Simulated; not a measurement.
# Geometry relaxation of H2

System: H2.
Method: RKS PBE0-D4/def2-TZVP.

Figures and captions count atoms from 1; the log counts them from 0 in places.

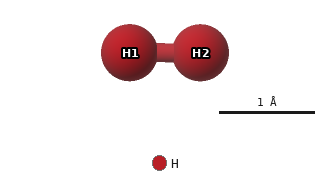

The starting structure (ball-and-stick view, seen on its broad side; atoms are numbered from 1 in the order of the input).

## Input file
```yaml
crystal:
  periodic: [false, false, false]
  atoms:
    - {symbol: H, position_ang: [1.818516, -1.157595, 2.793910]}
    - {symbol: H, position_ang: [1.102211, -1.304089, 2.643091]}
basis:
  gaussian: {orbitals: def2-TZVP}
hamiltonian: {xc: pbe0, dispersion: d4}
relax: {f_tol: 0.005, max_steps: 200}
```

Hardware: 4 threads of Arm Neoverse V1, 23 GiB of memory available, shared host.

Launched with:
```bash
dft run in.yaml --threads 4 --pin off --events-out ev --progress --plain --max-ram 9574MiB
```

## The program's output
```
Functional definition: PBE0
  name "PBE0"
  cite "Adamo & Barone, J. Chem. Phys. 110, 6158 (1999) doi:10.1063/1.478522"
  cite "Perdew, Burke & Ernzerhof, Phys. Rev. Lett. 77, 3865 (1996) doi:10.1103/PhysRevLett.77.3865"
  parent pbe
  parameter a = 0.25
  parameter kappa = 0.804
  parameter beta = 0.06672455060314922
  exchange = (1 - a)*pbe_x(kappa = kappa, mu = beta*pi^2/3) + a*exact_x
  correlation = pbe_c(beta = beta)
88 factors; their error is unknown
mean field evaluation 1: about -31.7044 eV, gradient 5.1e0 eV
mean field evaluation 2: about -31.7888 eV, gradient 7.4e-1 eV
mean field evaluation 4: about -31.7886 eV, gradient 6.0e-2 eV
mean field evaluation 8: about -31.7886 eV, gradient 1.7e-5 eV
mean field -31.78864961 eV, -1.1682113262 hartree, gradient 1.7e-5 eV, S^2 0.000000; 0 other end points of the search recorded, 0 dependent functions left out
the calculation of the forces begins
reference -31.78866548 eV, -1.1682119093 hartree; 1, 1 occupied and 11, 11 virtual orbitals, 88 factors
relax step   1: F+E_penalty+E_count = -31.79025629 eV  Δ(F+E_penalty+E_count) = +0.000e0 eV  max|allowed force component| = 1.413e-2 eV/Å  Δτ_max = 0.0000 Å  (15 SCF iters, accepted)
these checks for a lower state are left out or cut short: starts, cluster_reference, orbital_swaps, neighbouring_geometries, increment
88 factors; their error is unknown
mean field -31.78865275 eV, -1.1682114416 hartree, gradient 1.7e-5 eV, S^2 0.000000; 0 other end points of the search recorded, 0 dependent functions left out
the calculation of the forces begins
reference -31.78866862 eV, -1.1682120245 hartree; 1, 1 occupied and 11, 11 virtual orbitals, 88 factors
relax step   2: F+E_penalty+E_count = -31.79025930 eV  Δ(F+E_penalty+E_count) = -3.007e-6 eV  max|allowed force component| = 3.641e-4 eV/Å  Δτ_max = 0.0002 Å  (11 SCF iters, accepted)
88 factors; their error is unknown
mean field evaluation 16: about -31.7887 eV, gradient 1.7e-5 eV
mean field -31.78865275 eV, -1.1682114416 hartree, gradient 1.7e-5 eV, S^2 0.000000; 1 other end points of the search recorded, 0 dependent functions left out
the calculation of the forces begins
reference -31.78866862 eV, -1.1682120245 hartree; 1, 1 occupied and 11, 11 virtual orbitals, 88 factors
Total energy: -31.79027516 eV, -1.1682710639 hartree
Atom 0 at     1.818325    -1.157634     2.793870 Å, force    -0.000365    -0.000075    -0.000077 eV/Å
Atom 1 at     1.102402    -1.304050     2.643131 Å, force     0.000365     0.000075     0.000077 eV/Å
Dipole moment:     0.000000     0.000000     0.000000 e Å
```

## Trajectory as extended XYZ (Å, eV, eV/Å), 2 frames, from step=1 to step=2
```
2
Properties=species:S:1:pos:R:3:forces:R:3 step=1 energy=-31.79026
H     1.8185   -1.1576    2.7939   -0.0141  -0.0029  -0.0030
H     1.1022   -1.3041    2.6431    0.0141   0.0029   0.0030
2
Properties=species:S:1:pos:R:3:forces:R:3 step=2 energy=-31.79026
H     1.8183   -1.1576    2.7939   -0.0004  -0.0001  -0.0001
H     1.1024   -1.3040    2.6431    0.0004   0.0001   0.0001
```

## Summary

```csv
quantity,value
outcome,converged
total energy,−31.7903 eV
mean-field energy,−31.7887 eV
dispersion energy,−0.0016 eV
SCF solution under orbital rotations,stable
largest force (length of the vector) at the end,under 0.001 eV/Å
dipole moment,0.00 D
peak memory,0.47 GiB
```

Run time: the PBE0-D4/def2-TZVP relaxation behind this (2 atoms in its input) needed 0.15 s on 4 threads of Arm Neoverse V1. The machine was shared, and the program was a development build.
